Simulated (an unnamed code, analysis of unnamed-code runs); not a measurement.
# Migration in CsBr (Pm-3m): F_i hop between interstitial places, charge 0, part 2 of 4

Wanted: path and barrier of a jump of F in CsBr (Pm-3m) at charge 0. The case: F_i hop between interstitial places, in a cell of 32 host atoms with 1 F put in.

unnamed code; plane-wave PAW DFT, PBE; nudged elastic band between two relaxed defect structures.

So far: The starting structure; Relaxation of the start point, charge 0.

### 2. Relaxation of the start point, charge 0 (continued)

Level of this step: plane-wave PAW DFT, PBE; relaxation of all atoms of a defect supercell (unnamed code).

Relaxation path:

```
step  energy less that of the first step (eV)  largest force component (eV/Å)
   1                                   0.0000                          1.2432
   2                                  -0.5257                          0.3951
   3                                  -0.6787                          0.3709
   4                                  -0.7937                          0.3102
   5                                  -0.8820                          0.2233
   6                                  -0.9355                          0.0787
   7                                  -0.9398                          0.0549
   8                                  -0.9439                          0.0055
   9                                  -0.9439                          0.0055
  10                                  -0.9439                          0.0031
  11                                  -0.9440                          0.0030
  12                                  -0.9440                          0.0029
  13                                  -0.9448                          0.0199
  14                                  -0.9468                          0.0859
  15                                  -0.9399                          0.1202
  16                                  -0.9345                          0.1351
  17                                  -0.9533                          0.0520
  18                                  -0.9573                          0.0121
  19                                  -0.9573                          0.0121
```

Relaxation steps 15, 16 were tried and not accepted.

The atoms that moved most (Å, from the sites as typed, ahead of the random displacement, the mean shift of all atoms taken out):

```
atom      dx      dy      dz  length
 F33   0.479   0.001   1.069   1.171
Br31   0.826   0.001  -0.032   0.826
Br20  -0.426  -0.001  -0.033   0.427
 Br3  -0.207   0.001  -0.036   0.210
Cs14   0.043  -0.120  -0.152   0.198
Cs25   0.043   0.120  -0.151   0.198
Br16  -0.189  -0.001  -0.036   0.193
Cs13  -0.020  -0.094  -0.129   0.161
```

The relaxed structure:

```xyz
33
Lattice="0.0000 8.7729 8.7729 8.7729 0.0000 8.7729 8.7729 8.7729 0.0000" Properties=species:S:1:pos:R:3 pbc="T T T"
Cs   -0.0277   -0.0337   -0.0717
Cs    4.3141    4.3906    4.3552
Br    1.9842    2.1971    2.1575
Br    6.5929    6.5847    6.5479
Cs    4.3111    4.3920   -0.0339
Cs    8.7454    8.7381    4.3893
Br    6.5668    6.5681    2.1601
Br   10.9494   10.9681    6.5703
Cs    4.3131    0.0018    4.3552
Cs    8.7448    4.4286    8.7008
Br    6.5672    2.1979    6.5316
Br   10.9489    6.6086   10.9329
Cs    8.7508    4.2962    4.2574
Cs   13.2003    8.6562    8.6213
Br   10.9146    6.5818    6.5471
Br   15.1615   10.9687   10.9305
Cs   -0.0270    4.4273    4.3889
Cs    4.3117    8.7731    8.7386
Br    2.1416    6.5810    6.5483
Br    6.1517   10.9686   10.9335
Cs    4.4258    8.6580    4.4731
Cs    8.7494   13.0668    8.8335
Br    6.5667   10.9709    6.5598
Br   10.9491   15.3318   10.9330
Cs    4.4278    4.5100    8.6216
Cs    8.7488    8.8698   13.0308
Br    6.5670    6.5968   10.9329
Br   10.9491   10.9680   15.2937
Cs    8.7489    8.8745    8.8339
Cs   13.1998   13.2814   13.2458
Br   11.7899   10.9702   10.9345
Br   15.3659   15.3572   15.3198
F     9.2504   10.9704   10.9384
```

Neighbours of F33 at the end:

```
atom  distance (Å)
Br31         2.539
Cs13         3.005
Cs26         3.007
Cs29         3.012
Cs22         3.013
Br20         3.099
Br28         4.675
Br24         4.681
Br12         4.681
 Br8         4.687
```

Read from the output:

- free energy: -136126.1376 eV
- total moment: 1 μB
- integral of the absolute spin density: 1.085 μB
- spin contamination: 0.001719
- largest move from the ideal geometry of this structure, a common shift of the far atoms taken out: 1.208 Å

The relaxation gained 0.957 eV and ended with a largest force component of 0.012 eV/Å.

### 3. Relaxation of the end point, charge 0

The end point is relaxed in the same cell and settings, so that the two energies compare.

q0_M1.end/input.yaml reads:

```yaml
crystal:
  lattice:
    - [0.0, 8.77293636, 8.77293636]
    - [8.77293636, 0.0, 8.77293636]
    - [8.77293636, 8.77293636, 0.0]
  atoms:
    - { symbol: Cs, position: [0.0, 0.0, 0.0] }
    - { symbol: Cs, position: [0.25, 0.25, 0.25] }
[... 5 atom lines left out ...]
    - { symbol: Br, position: [0.375, 0.375, 0.875] }
[... 3 atom lines left out ...]
    - { symbol: Br, position: [0.375, 0.875, 0.375] }
    - { symbol: Cs, position: [0.0, 0.5, 0.5] }
    - { symbol: Cs, position: [0.25, 0.75, 0.75] }
[... 5 atom lines left out ...]
    - { symbol: Br, position: [0.875, 0.375, 0.375] }
[... 1 atom line left out ...]
    - { symbol: Cs, position: [0.75, 0.25, 0.75] }
    - { symbol: Br, position: [0.625, 0.125, 0.625] }
[... 1 atom line left out ...]
    - { symbol: Cs, position: [0.5, 0.5, 0.0] }
    - { symbol: Cs, position: [0.75, 0.75, 0.25] }
[... 2 atom lines left out ...]
    - { symbol: Cs, position: [0.5, 0.5, 0.5] }
[... 1 atom line left out ...]
    - { symbol: Br, position: [0.625, 0.625, 0.625] }
[... 1 atom line left out ...]
    - { symbol: F, position: [0.5625, 0.4375, 0.6875] }
basis:
  ecutwfc: 420
  xc_grid: 2
hamiltonian:
  xc: pbe
kpoints:
  mp_grid: { grid: [1, 1, 1] }
magnetization:
  spin_polarized: true
  initial_magnetization: 1
  spin_locking: { lock_magnetization: hard }
scf:
  occupations: { method: fixed }
  max_iter: 60
output:
  forces: true
relax:
  f_tol: 0.015
  max_steps: 70
  random_displacement: { amplitude: 0.03, seed: 7664 }
```

Run with:

```console
$ dft run input.yaml --threads 4 --pin off --max-ram 7536MiB --backend cpu --events-out ev --progress --plain --runs-dir out
```

Numbers of over 12 decimals in the logs are rounded to 6 here.

Log:

```text
[...]
Crystal: 33 atoms, lattice volume = 1350.408 Å³
Basis set: ecut = 420 eV, 26469 PW (Γ), exchange–correlation on 180×180×180 points (8 copies of the dense FFT grid, shifted against one another)
Bands: 165, of which v1, the nominal top of the filled ones, is band 132 counted from 1 (131 counted from 0)
Symmetry: 1 space group operations
k-points: 1
[...]
Starting moments: Σ|m| = 1 μB on 33 of 33 sites
[...]
SCF iter   1: F=—  HF=-136173.526499 eV  |F-HF|=—  |Δ(HF+E_count)|=         —  Δρ=6.37e-2 (↑6.37e-2 ↓6.30e-2)  dr2=4.33e2  dr2_m=7.11e-3  M=1.000 μB ∫|m|=1.005 μB  β_m=0.30  ethr=3.10e-3  ⟨swp⟩=7.0  Hψ=1166  notcnv=0  defer=60
[...]
- { symbol: Br, position: [0.352268, 0.347851, 0.898114] }
    - { symbol: Cs, position: [-0.002343, 0.493838, 0.002416] }
    - { symbol: Cs, position: [0.255423, 0.741774, 0.249573] }
    - { symbol: Br, position: [0.127133, 0.621324, 0.123257] }
    - { symbol: Br, position: [0.378029, 0.870360, 0.375625] }
    - { symbol: Cs, position: [0.018902, 0.485866, 0.495806] }
    - { symbol: Cs, position: [0.262623, 0.734700, 0.749570] }
    - { symbol: Br, position: [0.127155, 0.621321, 0.624661] }
    - { symbol: Br, position: [0.378023, 0.870373, 0.872370] }
[...]
- { symbol: Cs, position: [0.500851, 0.496498, -0.012222] }
    - { symbol: Cs, position: [0.754567, 0.750171, 0.231499] }
    - { symbol: Br, position: [0.624242, 0.619842, 0.126143] }
    - { symbol: Br, position: [0.866899, 0.862502, 0.383494] }
    - { symbol: Cs, position: [0.500815, 0.496487, 0.511348] }
    - { symbol: Cs, position: [0.754589, 0.750226, 0.760076] }
    - { symbol: Br, position: [0.675289, 0.670921, 0.575096] }
    - { symbol: Br, position: [0.878149, 0.873741, 0.872248] }
    - { symbol: F, position: [0.530215, 0.525944, 0.720182] }
[key lines of the parts left out:]
SCF converged after 8 iterations
Magnetization: 1.0000 μB (132.0000 up, 131.0000 down)
Free energy (F): -136126.138342 eV
Fermi energy:    2.887469 (↑ 2.887469, ↓ 2.607321) eV
```

The job ended after 3.5 min (4 threads of Arm Neoverse V1, shared host; peak memory 1.8 GiB).

The steps of the relaxation:

```
step  energy less that of the first step (eV)  largest force component (eV/Å)
   1                                   0.0000                          1.3284
   2                                  -0.5393                          0.4075
   3                                  -0.7005                          0.3862
   4                                  -0.8266                          0.3246
   5                                  -0.9190                          0.2424
   6                                  -0.9738                          0.0888
   7                                  -0.9805                          0.0356
   8                                  -0.9827                          0.0103
   9                                  -0.9828                          0.0063
  10                                  -0.9828                          0.0065
  11                                  -0.9830                          0.0079
  12                                  -0.9852                          0.0391
  13                                  -0.9855                          0.1210
  14                                  -0.9953                          0.0316
  15                                  -0.9964                          0.0206
  16                                  -0.9952                          0.0255
  17                                  -0.9967                          0.0046
```

Relaxation step 16 was tried and not accepted.

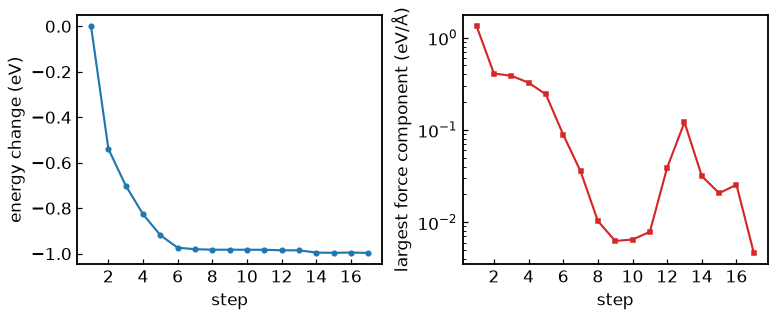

Energy and largest force along the relaxation.

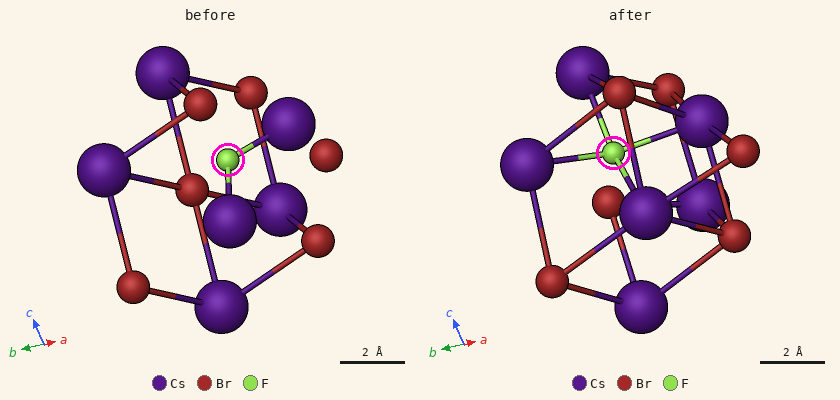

Before and after: the atoms that start within 5 Å of the centre. F33, which moves most, is ringed if it is among them. Bonds to atoms that aren't drawn are left out.

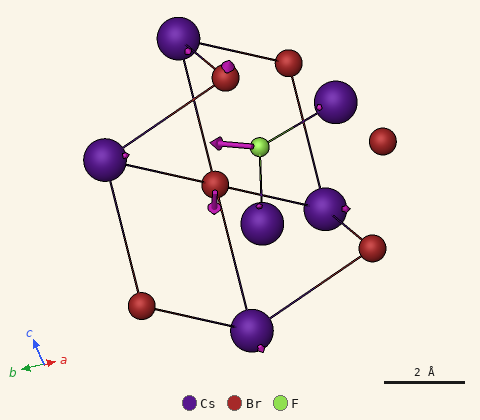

Displacements in the relaxation from the typed sites near the centre, exaggerated, the mean shift taken out; the longest in the cell stands for 1.17 Å. Bonds to atoms that aren't drawn are left out.

The atoms that moved most (Å, from the sites as typed, ahead of the random displacement, the mean shift of all atoms taken out):

```
atom      dx      dy      dz  length
 F33   1.064   0.000   0.493   1.173
Br31  -0.033   0.000   0.844   0.845
 Br8  -0.034   0.000  -0.438   0.439
 Br3  -0.033   0.000  -0.215   0.217
Cs13  -0.159   0.126   0.042   0.207
Cs26  -0.159  -0.126   0.042   0.207
Br28  -0.033   0.000  -0.181   0.184
Cs14  -0.136   0.104  -0.023   0.173
```

Neighbours of F33 at the end:

```
atom  distance (Å)
Br31         2.545
Cs14         3.000
Cs25         3.000
Cs22         3.000
Cs29         3.001
 Br8         3.124
Br16         4.672
Br24         4.673
Br12         4.673
Br20         4.674
```

Numbers from this step:

```yaml
free_energy: -136126.1383 eV
total_moment: 1 μB
integral_of_the_absolute_spin_density: 1.084 μB
spin_contamination: 0.001718
largest_move_from_the_ideal_geometry_of_this_structure_a_common_shift_of_the_far_atoms_taken_out: 1.209 Å
```

The relaxation gained 0.997 eV and ended with a largest force component of 0.0047 eV/Å. The end lies within 1 meV of the start.

(Part 2 of 4 ends here.)

[Logs are printed without paths, hosts, clocks, repeated set-up lines and the standing remarks that a program may print on its own settings, such as how far it seeks lower states.]

[Hosts, paths, dates, database ids (printed as entryN), source tags and the programs' standing remarks are cut or masked in the printed files.]
